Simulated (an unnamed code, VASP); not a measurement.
# VSb2: VASP beside the unnamed code

Wanted: the spread between two codes on one cell, functional and k mesh.

Main program and level: unnamed code; plane waves, with VASP 6.6.1 beside it; single point at PBEsol.

## Step 1: The structure

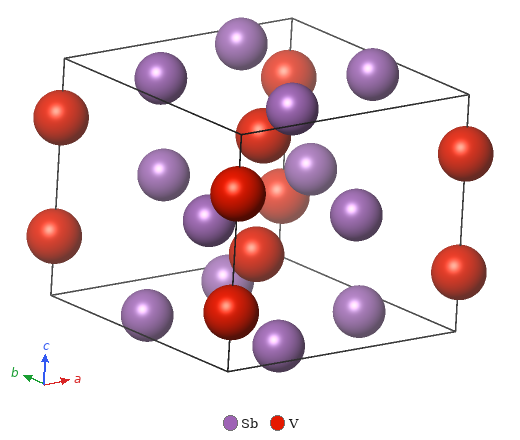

The cell as given, from a free direction (antimony purple, vanadium red). This picture shows the conventional cell, with its axes. Some periodic images of atoms are drawn too.

## Step 2: unnamed code: single point, PBEsol

The unnamed code runs on its default PAW (the set named soft_2) files.

With cell and atoms fixed, the geometry can't cause a difference; cores, projectors, grids and the points listed under the comparison can.

input.yaml

```yaml
crystal:
  lattice:
    - [-3.2769, 3.2769, 2.8183]
    - [3.2769, -3.2769, 2.8183]
    - [3.2769, 3.2769, -2.8183]
  atoms:
    - { symbol: Sb, position: [0.84432, 0.65568, 0.5] }
    - { symbol: Sb, position: [0.34432, 0.84432, 0.18864] }
    - { symbol: Sb, position: [0.15568, 0.34432, 0.5] }
    - { symbol: Sb, position: [0.65568, 0.15568, 0.81136] }
    - { symbol: V, position: [0.75, 0.75, 0.0], spin: 2.0 }
    - { symbol: V, position: [0.25, 0.25, 0.0], spin: 2.0 }
hamiltonian:
  xc: pbesol
  pseudopotentials: { kind: paw }
magnetization:
  spin_polarized: true
kpoints:
  mp_grid: { grid: [6, 6, 6] }
scf:
  occupations: { method: gaussian, width: 0.05 }
  n_extra_bands: 9
output:
  forces: true
  stress: true
  eigenvalues: true
  write_density: true
  write_potential: true
  elf: true
  volumetric_format: npy
```

Command:

```sh
dft run input.yaml --threads 4 --pin off --max-ram 9216MiB --backend cpu --events-out ev --progress --plain --runs-dir out
```

Numbers of over 12 decimals in the logs are rounded to 6 here.

What it wrote:

```text
Warning: the band count 52 (scf.n_extra_bands) hosts the net moment |M| = 4.0000 μB (N_el = 86) but caps the reachable moment at 2·n_bands − N_el = 18.0000 μB, below the 54 bands that the automatic rule leaves for it — a moment growing past the seed, or the majority channel's smearing tail, pins there with fewer empty majority states than that count leaves; raise or omit scf.n_extra_bands unless the cap is intended
scf.n_extra_bands = 9 over 43 filled bands (N_el = 86.0): the run solves 52 bands
Engine: dft, x86_64-unknown-linux-gnu
Pseudopotentials: kind: paw
Pseudopotential: Sb, paw, valence charge 15, recommended cutoff 420 eV (normal), Sb.paw
Pseudopotential: V, paw, valence charge 13, recommended cutoff 420 eV (normal), V.paw
Functional definition: PBEsol
  exchange = pbesol_x
  correlation = pbesol_c
Crystal: 6 atoms, lattice volume = 121.052 Å³
Basis set: ecut = 420 eV, 2345 PW (Γ), exchange–correlation on 80×80×80 points (8 copies of the dense FFT grid, shifted against one another)
Bands: 52, of which v1, the nominal top of the filled ones, is band 43 counted from 1 (42 counted from 0)
Symmetry: 16 space group operations
Space group: I4/mcm (ITA 140), of the structure as read, at distance tolerance 4.9e-5 Å
Magnetic group: BNS 140.541 (UNI 1201), of the structure as read, at distance tolerance 4.9e-5 Å
k-points: 30 of 216
Non-local potential: Sb, projectors of the file, l = 0: 2, l = 1: 2, l = 2: 2, l = 3: 2
Non-local potential: V, projectors of the file, l = 0: 3, l = 1: 2, l = 2: 3, l = 3: 1
PAW form: soft (Blöchl's): semilocal exchange-correlation on the pseudo side does not see the compensation charge
PAW frozen core: Sb, regenerated for the run's functional, and the local potential with it (the file was generated under x = pbe(κ = 0.804, μ = 0.219515), c = pbe(β = 0.066725))
PAW frozen core: V, regenerated for the run's functional, and the local potential with it (the file was generated under x = pbe(κ = 0.804, μ = 0.219515), c = pbe(β = 0.066725))
PAW one-centre angular grid: Sb, 590 points (default); XC on 64 Gauss nodes
PAW one-centre angular grid: V, 590 points (default); XC on 64 Gauss nodes
Initial density: superposition of atomic densities (chi_scale 0.1, normalization cell)
Starting moments: Σ|m| = 4 μB on 2 of 6 sites
Initial wavefunctions: pseudopotential atomic-orbital guess
Functional: x = pbesol(κ = 0.804, μ = 0.123457), c = pbesol(β = 0.046)
iter 1 solved again at ethr=2.32e-3 eV; its pass at ethr=3.10e-3 eV (dr2=1.99e0 eV) is discarded
SCF iter   1: F=—  HF=-31403.833828 eV  |F-HF|=—  |Δ(HF+E_count)|=         —  Δρ=5.90e-2 (↑5.90e-2 ↓5.00e-2)  dr2=2.01e0  dr2_m=3.00e0  M=0.797 μB ∫|m|=1.208 μB  β_m=0.30  ethr=2.32e-3  ⟨swp⟩=1.0  Hψ=15409  notcnv=0
Mixer restart at iter 1: flushing history
preconditioner: auto → Kerker (q_TF=auto, 2.577 Å⁻¹)  [metal: Δε(μ)=0.017 eV  Ē_g=6.499 eV  σ=0.050 eV  W_gap=0.19  n_scr=34 (ndim 8)  ℏωp=18.5 eV  f_vac=0.000  D(μ)=5.21/eV (n_scr^D=46)]
spin=Collinear: Kerker preconditioning applied to the charge; magnetization (m = ρ↑ − ρ↓) channel mixes plain (no charge-response kernel on spin).
SCF iter   2: F=—  HF=-31403.407533 eV  |F-HF|=—  |Δ(HF+E_count)|=   4.26e-1  Δρ=3.93e-2 (↑3.58e-2 ↓3.93e-2)  dr2=1.86e0  dr2_m=1.38e0  M=0.886 μB ∫|m|=1.248 μB  β_m=0.63  ethr=2.32e-3  ⟨swp⟩=2.0  Hψ=3705  notcnv=0
SCF iter   3: F=—  HF=-31403.861038 eV  |F-HF|=—  |Δ(HF+E_count)|=   4.54e-1  Δρ=1.27e-2 (↑1.27e-2 ↓1.16e-2)  dr2=6.48e-1  dr2_m=1.11e-1  M=0.655 μB ∫|m|=0.908 μB  β_m=0.75  ethr=2.16e-3  ⟨swp⟩=3.1  Hψ=4941  notcnv=0  defer=6
SCF iter   4: F=—  HF=-31403.501214 eV  |F-HF|=—  |Δ(HF+E_count)|=   3.60e-1  Δρ=4.24e-3 (↑4.24e-3 ↓2.19e-3)  dr2=4.32e-2  dr2_m=3.00e-3  M=0.439 μB ∫|m|=0.581 μB  β_m=0.85  ethr=7.53e-4  ⟨swp⟩=2.7  Hψ=4774  notcnv=0  defer=159
SCF iter   5: F=—  HF=-31403.620636 eV  |F-HF|=—  |Δ(HF+E_count)|=   1.19e-1  Δρ=4.74e-3 (↑4.74e-3 ↓2.03e-3)  dr2=7.82e-2  dr2_m=2.31e-3  M=0.378 μB ∫|m|=0.486 μB  β_m=0.85  ethr=5.03e-5  ⟨swp⟩=2.2  Hψ=5113  notcnv=0  defer=158
SCF iter   6: F=—  HF=-31403.640874 eV  |F-HF|=—  |Δ(HF+E_count)|=   2.02e-2  Δρ=2.24e-3 (↑8.11e-4 ↓2.24e-3)  dr2=5.21e-3  dr2_m=2.30e-3  M=0.395 μB ∫|m|=0.497 μB  β_m=0.83  ethr=5.03e-5  ⟨swp⟩=2.3  Hψ=6093  notcnv=0  defer=158
SCF iter   7: F=—  HF=-31403.641701 eV  |F-HF|=—  |Δ(HF+E_count)|=   8.27e-4  Δρ=8.80e-4 (↑8.80e-4 ↓4.25e-4)  dr2=6.89e-4  dr2_m=4.40e-4  M=0.361 μB ∫|m|=0.447 μB  β_m=0.92  ethr=6.05e-6  ⟨swp⟩=2.0  Hψ=4720  notcnv=0  defer=162
SCF iter   8: F=—  HF=-31403.641820 eV  |F-HF|=—  |Δ(HF+E_count)|=   1.20e-4  Δρ=3.50e-4 (↑3.50e-4 ↓2.32e-4)  dr2=3.81e-5  dr2_m=9.18e-5  M=0.341 μB ∫|m|=0.415 μB  β_m=0.96  ethr=8.02e-7  ⟨swp⟩=2.0  Hψ=3705  notcnv=0  defer=162
SCF iter   9: F=—  HF=-31403.641824 eV  |F-HF|=—  |Δ(HF+E_count)|=   3.35e-6  Δρ=1.36e-4 (↑1.36e-4 ↓7.50e-5)  dr2=8.39e-6  dr2_m=1.20e-5  M=0.329 μB ∫|m|=0.398 μB  β_m=0.98  ethr=4.43e-8  ⟨swp⟩=2.0  Hψ=3939  notcnv=0  defer=162
SCF iter  10: F=—  HF=-31403.641823 eV  |F-HF|=—  |Δ(HF+E_count)|=   4.31e-7  Δρ=4.32e-5 (↑4.32e-5 ↓7.15e-6)  dr2=4.95e-6  dr2_m=5.10e-7  M=0.324 μB ∫|m|=0.390 μB  β_m=0.99  ethr=9.75e-9  ⟨swp⟩=2.0  Hψ=3991  notcnv=0  defer=162
SCF iter  11: F=—  HF=-31403.641824 eV  |F-HF|=—  |Δ(HF+E_count)|=   7.56e-7  Δρ=1.47e-5 (↑1.47e-5 ↓3.53e-6)  dr2=6.10e-7  dr2_m=4.05e-8  M=0.322 μB ∫|m|=0.388 μB  β_m=0.95  ethr=5.75e-9  ⟨swp⟩=2.0  Hψ=3576  notcnv=0  defer=162
SCF iter  12: F=—  HF=-31403.641824 eV  |F-HF|=—  |Δ(HF+E_count)|=   4.01e-8  Δρ=3.01e-6 (↑3.01e-6 ↓6.27e-7)  dr2=1.82e-8  dr2_m=2.27e-9  M=0.322 μB ∫|m|=0.387 μB  β_m=0.98  ethr=7.09e-10  ⟨swp⟩=2.0  Hψ=3642  notcnv=0  defer=162
SCF iter  13: F=—  HF=-31403.641824 eV  |F-HF|=—  |Δ(HF+E_count)|=  2.69e-10  Δρ=3.90e-7 (↑3.76e-7 ↓3.90e-7)  dr2=1.14e-9  dr2_m=1.68e-12  M=0.322 μB ∫|m|=0.387 μB  β_m=0.95  ethr=2.11e-11  ⟨swp⟩=2.1  Hψ=5481  notcnv=0  defer=162
SCF iter  14: F=-31403.641824 eV  HF=-31403.641824 eV  |F-HF|=4.37e-10  |Δ(HF+E_count)|=  1.13e-10  Δρ=2.84e-7 (↑2.84e-7 ↓2.02e-7)  dr2=4.68e-10  dr2_m=2.29e-12  M=0.322 μB ∫|m|=0.387 μB  ethr=1.32e-12  ⟨swp⟩=10.7  Hψ=17360  notcnv=0
SCF 1 converged in 14 iterations: F = -31403.641824 eV  dr2 = 4.68e-10
  greatest PAW one-centre occupation: 0.999 electrons in one spin orbital (limit 2), on the V atom at site 5 (counted from 0), in its partial waves of l = 0
SCF converged after 14 iterations
Magnetization: 0.3220 μB (43.1610 up, 42.8390 down)
Absolute magnetization: 0.3887 μB (∫|ρ↑−ρ↓|, with the PAW one-centre terms)
Spin contamination: 0.0043 ħ² per cell (⟨S²⟩ above its minimum at these occupations)
Per-site moments (μB) at R_I (Å): [(-0.00498088, 1.175370), (-0.00498088, 1.175370), (-0.00498088, 1.175370), (-0.00498088, 1.175370), (0.155212, 1.162549), (0.155212, 1.162549)]
Free energy (F): -31403.641824 eV
Harris-Foulkes:  -31403.641824 eV  (|F-HF|=4.37e-10)
Internal energy: -31403.635815 eV  (E = F + TS)
E sigma→0 (E₀):  -31403.638819 eV
Entropy (-TS):   -0.006009 eV (-1.002 meV/atom)
Fermi energy:    14.576712 eV
--- Per-component energies (eV) ---
  E_band       = -766.652940
  E_kinetic    = 1507.984097
  E_local      = -7326.311937  (includes V_loc(G=0)·N_el)
  E_nonlocal   = 1376.443373
  E_hartree    = 3389.625565
  E_xc         = -811.632227
  E_vxc        = -720.042673  (∫ρ·V_xc dr)
  E_paw        = -20179.093078  (= ΣΔE_a)
  E_vpaw       = -2383.978488  (= ΣTr[D̂ρ^β])
  E_aug_tail   = 0.000517  (compensation charges beyond the density's cutoff)
  E_ewald      = -9362.278911
  E_core_change = 1.626786  (= ΣΔE_core)
  E_smearing   = -0.006009  (= −TS)
  E_closure    = 0.000000  (closes the sum)
  Σ components = -31403.641824   (vs F -31403.641824, Δ=0.00e0)
--- Forces (eV/Å), atoms counted from 1 ---
  atom   1  Sb     0.11838588    -0.11838588     0.00000000
  atom   2  Sb    -0.11838588    -0.11838588     0.00000000
  atom   3  Sb    -0.11838588     0.11838588     0.00000000
  atom   4  Sb     0.11838588     0.11838588     0.00000000
  atom   5  V      0.00000000     0.00000000     0.00000000
  atom   6  V      0.00000000    -0.00000000     0.00000000
  max |Σ_I F_I| component: 5.55e-17 eV/Å
--- Stress (GPa, compression-positive) ---
       -2.911729      -0.000000       0.000000
       -0.000000      -2.911729      -0.000000
        0.000000       0.000000      -4.761472
  P = ⅓ Tr σ = -3.5283 GPa (-35.283 kbar)
--- Band table (eV; the first three rows and the last of 60) ---
  k-point 0 ↑: bands = [... 39 lower, 11.6831, 12.5424, 13.0795, 14.2593, 14.5447, 15.3120, 15.3120, 15.4140, ... 5 higher]
  k-point 1 ↑: bands = [... 39 lower, 12.0526, 12.3662, 12.9195, 14.4649, 14.9941, 15.1207, 15.3293, 15.4224, ... 5 higher]
  k-point 2 ↑: bands = [... 39 lower, 12.2542, 13.0128, 13.0435, 14.4716, 14.9524, 15.1389, 15.4211, 15.8609, ... 5 higher]
  k-point 29 ↓: bands = [... 39 lower, 13.6265, 13.8670, 14.6027, 14.7618, 14.8938, 14.8938, 15.9257, 15.9257, ... 5 higher]
```

The job ended after 12 s (4 threads of Intel Xeon Platinum 8488C (Sapphire Rapids), shared host; peak memory 0.72 GiB).

The run ends at a pressure of -3.53 GPa, with forces up to 0.17 eV/Å.

(Continued in part 2 of 2.)

[Lines on the potential files, build, host, timing and source positions are cut from VASP's logs without a mark.]

[Logs are printed without paths, hosts, clocks, repeated set-up lines and the standing remarks that a program may print on its own settings, such as how far it seeks lower states.]

[Hosts, paths, dates, database ids (printed as entryN), source tags and the programs' standing remarks are cut or masked in the printed files.]
